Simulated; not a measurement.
# TiAl₃: X-ray emission and the states behind it

TiAl₃ in the tetragonal space group I4/mmm; a = 3.822 Å and c = 8.561 Å. A PBEsol calculation by the program (a plane-wave cutoff of 420 eV and 14 × 14 × 14 k-points); the density of states was taken on 22 × 22 × 22 k-points. Each emission line was made from the density of states around the emitting atom, broadened by 0.5 eV (Gaussian, full width), by the core hole's lifetime and by 0.05 eV more for each eV of depth, for the lifetime of the hole that is left in the band, without transition matrix elements; energies count from the Fermi level, not from the core level.

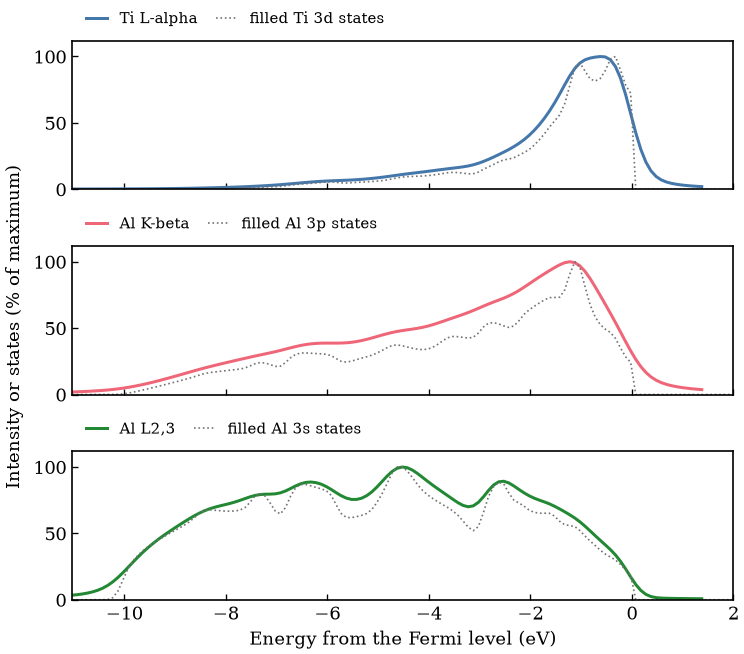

Maxima of at least 15 % of a line's height: Ti L-alpha at −0.6 eV; Al K-beta at −1.2 eV; Al L2,3 at −6.3 eV (89 %), −4.5 eV (100 %) and −2.5 eV (89 %). Each line shows only some of the states around its own atom: Ti L-alpha the d states of Ti; Al K-beta the p states of Al; Al L2,3 the s and d states of Al (this run's projection holds Al 3s alone).

Whether TiAl₃ takes this structure at room conditions isn't tested here.

The run (SCF, bands and DOS, PBEsol, TiAl3, 4 atoms, k-mesh 14×14×14, cutoff 420 eV, dense mesh 22×22×22) took 47 s on 2 threads of Arm Neoverse N1, shared host.
